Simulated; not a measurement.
# Band-structure calculation of PbS

The run: band-structure calculation of PbS (Fm-3m, 2 atoms in the cell). Method and program: DFT, PBE, PAW with the program's default frozen-core files, scalar-relativistic, no spin polarisation.

The structure derives from an entry of the Crystallography Open Database. It belongs to a series of runs on one base structure; here: PAW files in place of LAPW. Figures and captions count atoms from 1; the log counts them from 0 in places.

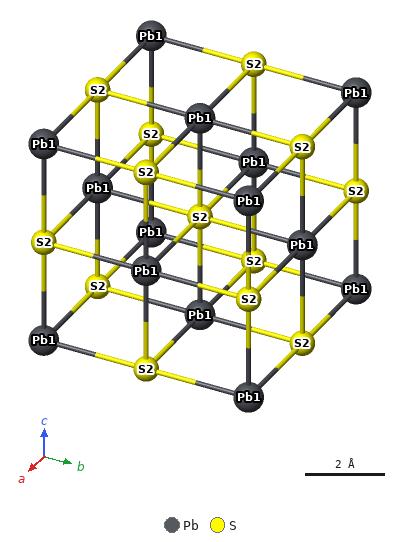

Figure 1. The structure as given in the input (ball-and-stick view of the cell 4 times as large as that of the calculation, set on its symmetry axes, seen at an oblique angle; atoms are numbered from 1 in the order of the input). Near neighbours in the crystal (not all of them lie inside the picture): Pb has 6 S at 2.96 Å; S has 6 Pb at 2.96 Å.

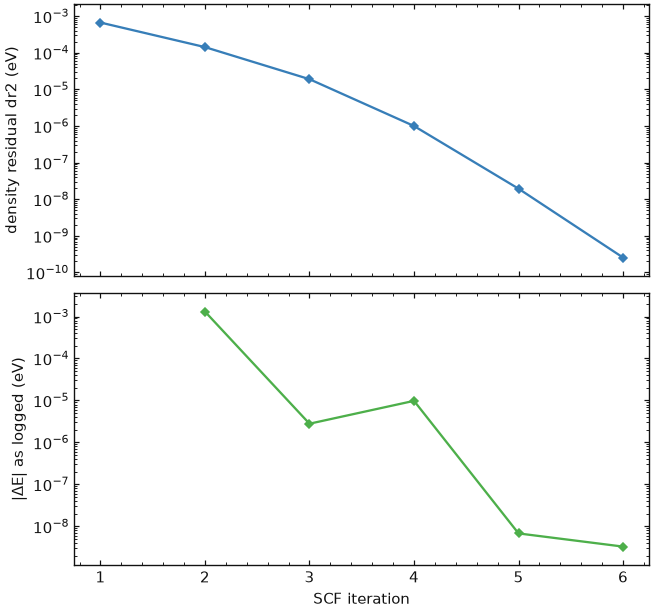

Figure 2. Convergence of the self-consistent field: density residual dr2 and size of the energy change against the SCF iteration. The residual falls at every step.

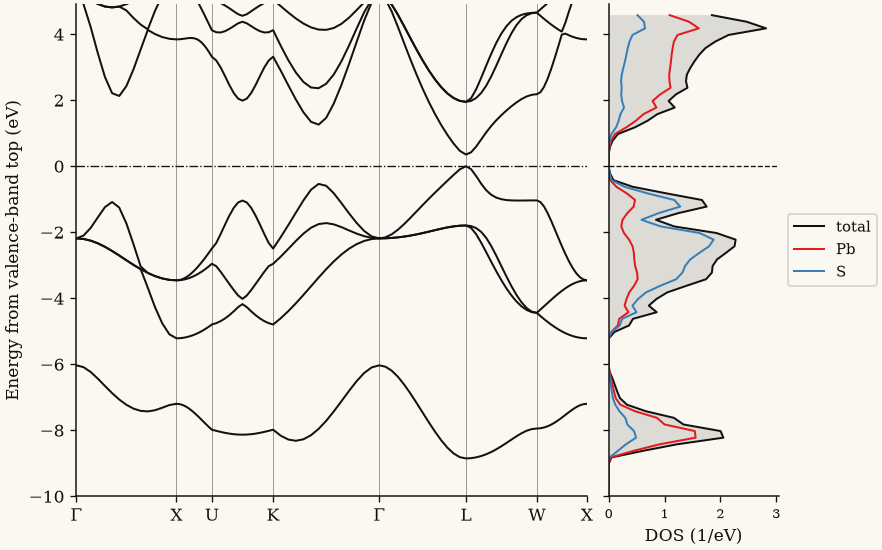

Figure 3. Band structure along Γ–X–U–K–Γ–L–W–X and density of states (projected on Löwdin-orthogonalised atomic shells), with energies from the valence-band top. There is a gap of 0.35 eV on this path, direct, at L.

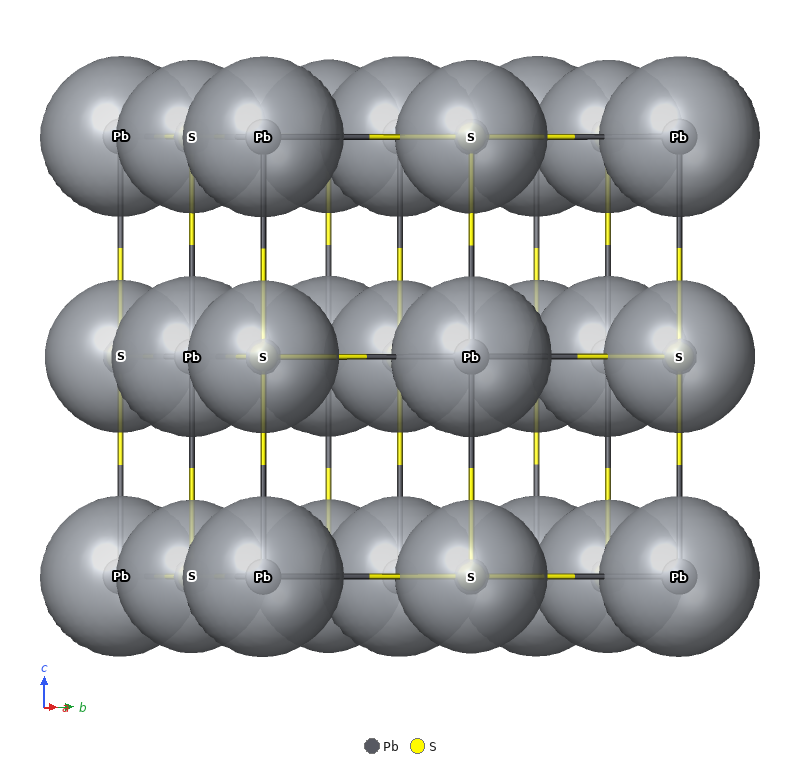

Figure 4. Isosurface of the valence electron density at 0.5 e/Å³ (grey), seen at an oblique angle. Sticks mark near contacts. The outline is the cell set on symmetry axes. At this value the density breaks into separate islands; it holds about 70 % of the electrons treated as valence (semicore included). It is pinched off along the Pb–S (2.96 Å) contacts. On the grid the lowest density along these lines, outside the cores, is 0.22 e/Å³ (Pb–S, 2.96 Å). The fields are those of the smooth PAW valence density.

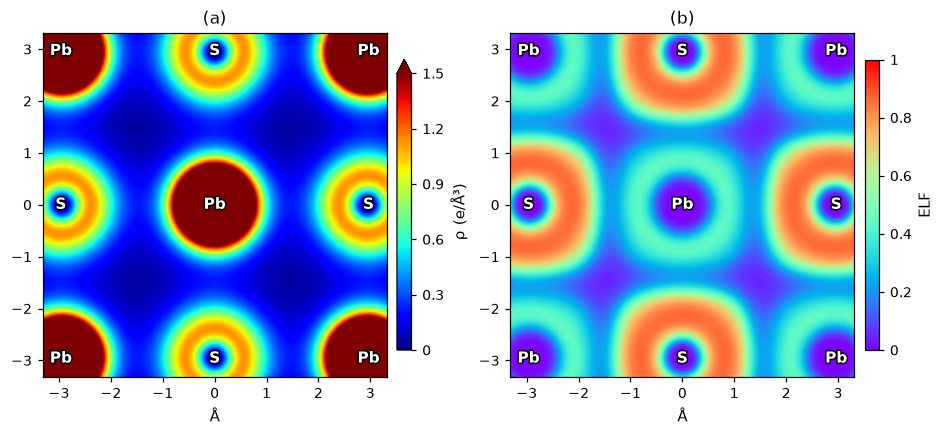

Figure 5. (a) valence charge density (pseudo); (b) electron localisation function on the (001) plane of the conventional cell. The section cuts through Pb and S sites. Pb–S (2.96 Å): ρ is about 0.22 e/Å³ halfway; the ELF peaks at about 0.85 in the valence shell of S, 0.8 Å from its nucleus, and drops to about 0.20 between the two atoms. Away from the nuclei the density in this plane falls to 0.05 e/Å³ at its lowest.

The input and output of the run follow.

## Input file
```yaml
crystal:
  lattice:
    - [0.0, 2.965, 2.965]
    - [2.965, 0.0, 2.965]
    - [2.965, 2.965, 0.0]
  atoms:
    - { symbol: Pb, position: [0.0, 0.0, 0.0] }
    - { symbol: S, position: [0.5, 0.5, 0.5] }
kpoints:
  mp_grid: { grid: [8, 8, 8] }
  band_path:
    path:
      - [0.0, 0.0, 0.0]
      - [0.5, 0.0, 0.5]
      - [0.625, 0.25, 0.625]
      - [0.375, 0.375, 0.75]
      - [0.0, 0.0, 0.0]
      - [0.5, 0.5, 0.5]
      - [0.5, 0.25, 0.75]
      - [0.5, 0.0, 0.5]
    npoints: 14
scf:
  occupations: { method: fermi_dirac, width: 0.01 }
hamiltonian:
  xc: pbe
  pseudopotentials: { kind: paw }
output:
  forces: true
  stress: true
  eigenvalues: true
  efg: { contact_densities: true }
  populations: true
  bader: true
  dos: { projected: true, de: 0.2, e_range: [-14, 8] }
  write_density: true
  write_potential: true
  elf: true
  volumetric_format: npy
```

Launch command:
```bash
dft run input.yaml --threads 1 --pin off --max-ram 3072MiB --backend cpu --events-out ev --progress --plain --runs-dir out
```

## The program's output
```
Pb: output.efg is read without spin–orbit coupling, which moves field gradients at and beside such atoms by some per cent and up to a factor of two; PAW files take it under magnetization.noncollinear and magnetization.spin_orbit
Engine: dft, x86_64-unknown-linux-gnu
Pseudopotentials: kind: paw
Pseudopotential: Pb, paw, valence charge 14, recommended cutoff 420 eV (normal), Pb.paw
Pseudopotential: S, paw, valence charge 6, recommended cutoff 420 eV (normal), S.paw
Functional definition: PBE
  parameter kappa = 0.804
  parameter beta = 0.06672455060314922
  exchange = pbe_x(kappa = kappa, mu = beta*pi^2/3)
  correlation = pbe_c(beta = beta)
Crystal: 2 atoms, lattice volume = 52.132 Å³
Basis set: ecut = 420 eV, 965 PW (Γ), exchange–correlation on 60×60×60 points (8 copies of the dense FFT grid, shifted against one another)
Bands: 14, of which v1, the nominal top of the filled ones, is band 10 counted from 1 (9 counted from 0)
Symmetry: 48 space group operations
Space group: Fm-3m (ITA 225), of the structure as read, at distance tolerance 3.7e-5 Å
k-points: 29 of 512
Non-local potential: Pb, projectors of the file, l = 0: 2, l = 1: 2, l = 2: 2, l = 3: 2
Non-local potential: S, projectors of the file, l = 0: 2, l = 1: 2, l = 2: 2
PAW form: soft (Blöchl's): semilocal exchange-correlation on the pseudo side does not see the compensation charge
PAW one-centre angular grid: Pb, 590 points (default); XC on 64 Gauss nodes
PAW one-centre angular grid: S, 110 points (default); XC on 64 Gauss nodes
Initial density: superposition of atomic densities (neutral atoms: chi_scale 0, normalization atom), corrected by the library's trained network
Initial wavefunctions: pseudopotential atomic-orbital guess
Functional: x = pbe(κ = 0.804, μ = 0.2195149727645171), c = pbe(β = 0.06672455060314922)
SCF iter   1: F=—  HF=-12809.558415 eV  |F-HF|=—  |Δ(HF+E_count)|=         —  Δρ=9.23e-4  dr2=6.70e-4  ethr=1.77e-3  ⟨swp⟩=6.6  Hψ=2503  notcnv=0
preconditioner: auto → none  [insulator: Δε(μ)=0.361 eV  Ē_g=15.463 eV  σ=0.010 eV  W_gap=1.00  n_scr=14 (ndim 8)  ℏωp=23.0 eV  f_vac=0.000  D(μ)=0.00/eV (n_scr^D=0)  ε∞_Penn≈3.2]
SCF iter   2: F=—  HF=-12809.557107 eV  |F-HF|=—  |Δ(HF+E_count)|=   1.31e-3  Δρ=4.95e-4  dr2=1.43e-4  ethr=3.35e-6  ⟨swp⟩=2.1  Hψ=1044  notcnv=0
SCF iter   3: F=—  HF=-12809.557104 eV  |F-HF|=—  |Δ(HF+E_count)|=   2.79e-6  Δρ=1.82e-4  dr2=1.90e-5  ethr=7.16e-7  ⟨swp⟩=2.6  Hψ=750  notcnv=0
SCF iter   4: F=—  HF=-12809.557114 eV  |F-HF|=—  |Δ(HF+E_count)|=   9.78e-6  Δρ=4.52e-5  dr2=1.00e-6  ethr=9.52e-8  ⟨swp⟩=2.1  Hψ=538  notcnv=0
iter 5 did not close the SCF: its close was put off for the readings that it lacked (scf_convergence_deferred on its scf_iter line)
SCF iter   5: F=-12809.557114 eV  HF=-12809.557114 eV  |F-HF|=1.27e-8  |Δ(HF+E_count)|=   6.78e-9  Δρ=6.24e-6  dr2=1.94e-8  ethr=5.01e-9  ⟨swp⟩=2.0  Hψ=695  notcnv=0
SCF iter   6: F=-12809.557114 eV  HF=-12809.557114 eV  |F-HF|=2.04e-10  |Δ(HF+E_count)|=   3.29e-9  Δρ=7.09e-7  dr2=2.55e-10  ethr=9.72e-11  ⟨swp⟩=5.7  Hψ=2273  notcnv=0
the search or the solves at the SCF's close seem to have found levels that the self-consistency loop had missed (the run counts 1). By its estimate they hold under 1e-12 electrons; where the run keeps them, the occupations were computed again with them
SCF 1 converged in 6 iterations: F = -12809.557114 eV  dr2 = 2.55e-10
  greatest PAW one-centre occupation: 0.982 electrons in one spin orbital (limit 2), on the Pb atom at site 0 (counted from 0), in its partial waves of l = 2
NSCF: frozen V_eff on 99 k-points
SCF converged after 6 iterations
Free energy (F): -12809.557114 eV
Harris-Foulkes:  -12809.557114 eV  (|F-HF|=2.04e-10)
Internal energy: -12809.557114 eV  (E = F + TS)
E sigma→0 (E₀):  -12809.557114 eV
Fermi energy:    8.646156 eV
--- Per-component energies (eV) ---
  E_band       = -55.020767
  E_kinetic    = 393.769066
  E_local      = -1220.891594  (includes V_loc(G=0)·N_el)
  E_nonlocal   = 378.545858
  E_hartree    = 474.763929
  E_xc         = -318.631192
  E_vxc        = -220.621443  (∫ρ·V_xc dr)
  E_paw        = -11003.374025  (= ΣΔE_a)
  E_vpaw       = -335.351226  (= ΣTr[D̂ρ^β])
  E_aug_tail   = 0.000052  (compensation charges beyond the density's cutoff)
  E_ewald      = -1513.739208
  E_smearing   = -0.000000  (= −TS)
  E_closure    = 0.000000  (closes the sum)
  Σ components = -12809.557114   (vs F -12809.557114, Δ=0.00e0)
--- Forces (eV/Å), atoms counted from 1 ---
  atom   1  Pb    -0.00000000     0.00000000    -0.00000000
  atom   2  S      0.00000000    -0.00000000     0.00000000
  max |Σ_I F_I| component: 6.38e-30 eV/Å
--- Stress (GPa, compression-positive) ---
        2.276838      -0.000000       0.000000
       -0.000000       2.276838       0.000000
       -0.000000       0.000000       2.276838
  P = ⅓ Tr σ = 2.2768 GPa (22.768 kbar)
--- PAW observables at the nuclei: V_zz in 10²¹ V/m², potentials from the cell's mean, atoms counted from 1 ---
  atom   1  Pb V_zz =    -0.000000   η = 0.0000   by run symmetry: forbidden
            electrostatic potential = -17478.192408 V   contact ρ = 16532737.640795 e/Å³
  atom   2  S  V_zz =    -0.000000   η = 0.0000   by run symmetry: forbidden
            electrostatic potential = -1636.655492 V   contact ρ = 19770.055807 e/Å³
--- Band table (eV; the first three rows and the last of 29) ---
  k-point 0: bands = ["-8.3695", "-8.3695", "-8.3695", "-8.3537", "-8.3537", "-5.1428", "2.4371", "6.2829", "6.2829", "6.2829", "13.6798", "13.6798", "13.6798", "15.1595"]
  k-point 1: bands = ["-8.3688", "-8.3667", "-8.3667", "-8.3544", "-8.3544", "-5.0096", "1.9811", "6.3248", "6.3248", "6.6257", "12.4492", "12.8903", "12.8903", "15.1301"]
  k-point 2: bands = ["-8.3732", "-8.3732", "-8.3675", "-8.3427", "-8.3427", "-4.6397", "1.0064", "6.4436", "6.4436", "7.2921", "10.8184", "11.6763", "11.6763", "15.3159"]
  k-point 28: bands = ["-8.4646", "-8.3531", "-8.3531", "-8.3523", "-8.3084", "-3.4286", "0.5232", "4.0276", "4.0276", "7.4339", "10.6507", "13.1225", "13.1225", "16.6128"]
--- Löwdin populations: 2 sites ---
  site symbol       q [e]
     0     Pb     13.4804
     1      S      6.4601
  spilling = 0.002974 (of n_electrons = 20.000000)
--- Bader charges: 2 sites ---
  site symbol  charge [e]  shift [e]
     0     Pb      0.9966     0.0000
     1      S     -0.9966     0.0000
  estimated error of the sums over rays = 2.1e-4 e
```

## File bader_charges.tsv
```
# site	symbol	x_ang	y_ang	z_ang	partial_charge_e	electrons	volume_ang3	relative_density_drop	shared_charge_e	partial_wave_shift_e
# quadrature_error_electrons = 2.1e-4
0	Pb	0.0000	0.0000	0.0000	0.99659	81.00341	24.62	-	0.99659	0.00000
1	S	2.9650	2.9650	2.9650	-0.99659	16.99659	27.51	-	-0.99659	0.00000
```

## File dos.tsv
```
# E-E_F[eV]	g_bin_mean(E)[states/eV]	N(E)
# format = dft-dos/2
# fermi_ev = 8.646156
# fermi_mp_grid = 8 8 8
# fermi_mp_shift = 0 0 0
# g_bin_mean(E): the states in a bin one row spacing wide, centred on E, divided by that spacing. States that the method places at a single energy (under output.dos.method: tetrahedron, those of a tetrahedron whose four corners have one energy) are counted whole in the row whose bin holds that energy (on the edge of two bins, in the lower row). The sum of g_bin_mean over a run of rows, times the row spacing, is the number of states from half a spacing under the first of them to half a spacing over the last (a plain sum, not the trapezoid rule).
-14.000000	0.000000e0	1.000000e1
-13.800000	1.722989e-2	1.000000e1
-13.600000	2.518393e-1	1.002489e1
-13.400000	4.266984e-1	1.009240e1
-13.200000	5.780524e-1	1.019265e1
-13.000000	7.722651e-1	1.032618e1
-12.800000	1.071145e0	1.050692e1
-12.600000	1.743754e0	1.076378e1
-12.400000	2.293101e0	1.119666e1
-12.200000	2.821934e0	1.169797e1
-12.000000	2.398109e-2	1.200000e1
-11.800000	0.000000e0	1.200000e1
-11.600000	0.000000e0	1.200000e1
-11.400000	0.000000e0	1.200000e1
-11.200000	0.000000e0	1.200000e1
-11.000000	0.000000e0	1.200000e1
-10.800000	0.000000e0	1.200000e1
-10.600000	0.000000e0	1.200000e1
-10.400000	0.000000e0	1.200000e1
-10.200000	0.000000e0	1.200000e1
-10.000000	0.000000e0	1.200000e1
-9.800000	0.000000e0	1.200000e1
-9.600000	0.000000e0	1.200000e1
-9.400000	0.000000e0	1.200000e1
-9.200000	0.000000e0	1.200000e1
-9.000000	4.870450e-2	1.200011e1
-8.800000	6.113949e-1	1.205314e1
-8.600000	1.228892e0	1.223239e1
-8.400000	2.054039e0	1.257646e1
-8.200000	2.003755e0	1.301580e1
-8.000000	1.338522e0	1.333227e1
-7.800000	1.169213e0	1.358187e1
-7.600000	6.691994e-1	1.377022e1
-7.400000	3.264113e-1	1.386280e1
-7.200000	2.015354e-1	1.391164e1
-7.000000	1.527412e-1	1.394672e1
-6.800000	1.101825e-1	1.397291e1
-6.600000	6.734991e-2	1.399124e1
-6.400000	1.750895e-2	1.399898e1
-6.200000	5.512142e-4	1.400000e1
-6.000000	0.000000e0	1.400000e1
-5.800000	0.000000e0	1.400000e1
-5.600000	0.000000e0	1.400000e1
-5.400000	3.072454e-3	1.400000e1
-5.200000	1.007695e-1	1.400576e1
-5.000000	3.657504e-1	1.405323e1
-4.800000	4.354273e-1	1.413321e1
-4.600000	8.611331e-1	1.424178e1
-4.400000	7.191337e-1	1.442515e1
-4.200000	8.548980e-1	1.457853e1
-4.000000	1.048016e0	1.476470e1
-3.800000	1.391024e0	1.501172e1
-3.600000	1.743791e0	1.531743e1
-3.400000	1.848455e0	1.569613e1
-3.200000	1.861810e0	1.605949e1
-3.000000	1.940489e0	1.643705e1
-2.800000	2.100990e0	1.683982e1
-2.600000	2.254834e0	1.728728e1
-2.400000	2.273170e0	1.773168e1
-2.200000	1.929593e0	1.816204e1
-2.000000	1.171370e0	1.849623e1
-1.800000	8.475835e-1	1.866033e1
-1.600000	1.241992e0	1.886242e1
-1.400000	1.754329e0	1.915592e1
-1.200000	1.670473e0	1.953530e1
-1.000000	1.036712e0	1.980197e1
-0.800000	4.310103e-1	1.995079e1
-0.600000	8.729396e-2	1.998792e1
-0.400000	2.539947e-2	1.999823e1
-0.200000	1.480965e-3	2.000000e1
0.000000	0.000000e0	2.000000e1
0.200000	1.232479e-3	2.000000e1
0.400000	2.113778e-2	2.000147e1
0.600000	7.264718e-2	2.001005e1
0.800000	1.669089e-1	2.003213e1
1.000000	4.686224e-1	2.008962e1
1.200000	6.960502e-1	2.021219e1
1.400000	8.716317e-1	2.036590e1
1.600000	1.182402e0	2.057095e1
1.800000	1.073919e0	2.080314e1
2.000000	1.206301e0	2.102481e1
2.200000	1.410999e0	2.129034e1
2.400000	1.384211e0	2.157456e1
2.600000	1.400792e0	2.184994e1
2.800000	1.461469e0	2.213591e1
3.000000	1.535807e0	2.243516e1
3.200000	1.621454e0	2.275062e1
3.400000	1.732006e0	2.308514e1
3.600000	1.909518e0	2.344506e1
3.800000	2.147301e0	2.387314e1
4.000000	2.819831e0	2.434321e1
4.200000	2.470952e0	2.489686e1
4.400000	1.848860e0	2.531884e1
4.600000	1.242501e0	2.565149e1
4.800000	7.014236e-1	2.582576e1
5.000000	4.709939e-1	2.594802e1
5.200000	2.716367e-1	2.601163e1
5.400000	4.134198e-1	2.607288e1
5.600000	5.164642e-1	2.617140e1
5.800000	5.721961e-1	2.627939e1
6.000000	6.701747e-1	2.640263e1
6.200000	7.719772e-1	2.654755e1
6.400000	8.574845e-1	2.671077e1
6.600000	8.325495e-1	2.688276e1
6.800000	7.863018e-1	2.704394e1
7.000000	8.006326e-1	2.720179e1
7.200000	8.163618e-1	2.736353e1
7.400000	8.402444e-1	2.752919e1
7.600000	9.451082e-1	2.769869e1
7.800000	8.118842e-1	2.791472e1
8.000000	1.374520e-1	2.798456e1
```

## File v_z.tsv
```
# z_ang	v_es[eV]	v_tot[eV]
# format = dft-planar-average/11
# xc	pbe
# density_cutoff_ev	1680
# datasets	Pb=:simpson_from_first_knot:soft	S=:simpson_from_first_knot:soft
# lattice	0.000000000	2.965000000	2.965000000
# lattice	2.965000000	0.000000000	2.965000000
# lattice	2.965000000	2.965000000	0.000000000
# sites	2
# site	82	0.000000000	0.000000000	0.000000000
# site	16	2.965000000	2.965000000	2.965000000
0.000000	1.276668e0	-9.270228e0
0.139771	1.338072e0	-9.171288e0
0.279543	1.540564e0	-8.855259e0
0.419314	1.932548e0	-8.280276e0
0.559086	2.567668e0	-7.411616e0
0.698857	3.475121e0	-6.252632e0
0.838629	4.608977e0	-4.896524e0
0.978400	5.782492e0	-3.567611e0
1.118172	6.631743e0	-2.635799e0
1.257943	6.846863e0	-2.391416e0
1.397714	6.476232e0	-2.773277e0
1.537486	5.917128e0	-3.403546e0
1.677257	5.496900e0	-3.962912e0
1.817029	5.258618e0	-4.361035e0
1.956800	5.150544e0	-4.587650e0
2.096572	5.119869e0	-4.661061e0
2.236343	5.150544e0	-4.587650e0
2.376114	5.258618e0	-4.361035e0
2.515886	5.496900e0	-3.962912e0
2.655657	5.917128e0	-3.403546e0
2.795429	6.476232e0	-2.773277e0
2.935200	6.846863e0	-2.391416e0
3.074972	6.631743e0	-2.635799e0
3.214743	5.782492e0	-3.567611e0
3.354515	4.608977e0	-4.896524e0
3.494286	3.475121e0	-6.252632e0
3.634057	2.567668e0	-7.411616e0
3.773829	1.932548e0	-8.280276e0
3.913600	1.540564e0	-8.855259e0
4.053372	1.338072e0	-9.171288e0
```

## Summary

```tsv
quantity	value
outcome	converged
space group (tolerance 0.01 Å)	Fm-3m (225)
electrons treated	20
free energy	−12809.5571 eV
Fermi energy	8.646 eV
pressure	2.28 GPa
field gradient V_zz (10²¹ V/m²)	zero at all sites
electronic character	gap of 0.35 eV
largest force (length of the vector)	under 0.001 eV/Å
hardware	1 thread of Intel Xeon (Sapphire Rapids), 64 GiB of memory available, shared host
wall time	11 s
peak memory	0.44 GiB
```

## Notes

Warnings of the run: the field gradients leave out spin–orbit coupling. Spin–orbit coupling is left out, which matters for Pb.
